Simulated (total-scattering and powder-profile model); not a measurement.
# AlFe₃C: the same G(r) from short and from long data

AlFe₃C, cubic, space group Pm3̄m (No. 221); a = 3.790 Å (computed by DFT). G(r) was computed from the structure for neutrons, with the data cut at Q = 12 and 35 Å⁻¹.

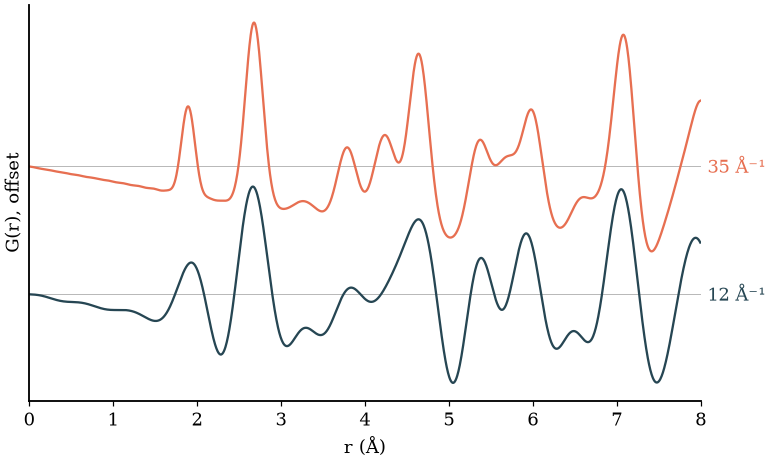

Two distances can be told apart only if they differ by about π/Q_max, which is 0.26 Å at 12 Å⁻¹ and 0.09 Å at 35 Å⁻¹. Thermal motion sets another limit: the pairs at the first distance alone give a peak about 0.18 Å wide, however far the data go. The cut also leaves ripples around every peak, with a period of about 2π/Q_max, 0.52 Å in the lowest curve. They are no distances, though they look like small peaks. Whether AlFe₃C takes this structure at room conditions isn't tested here.
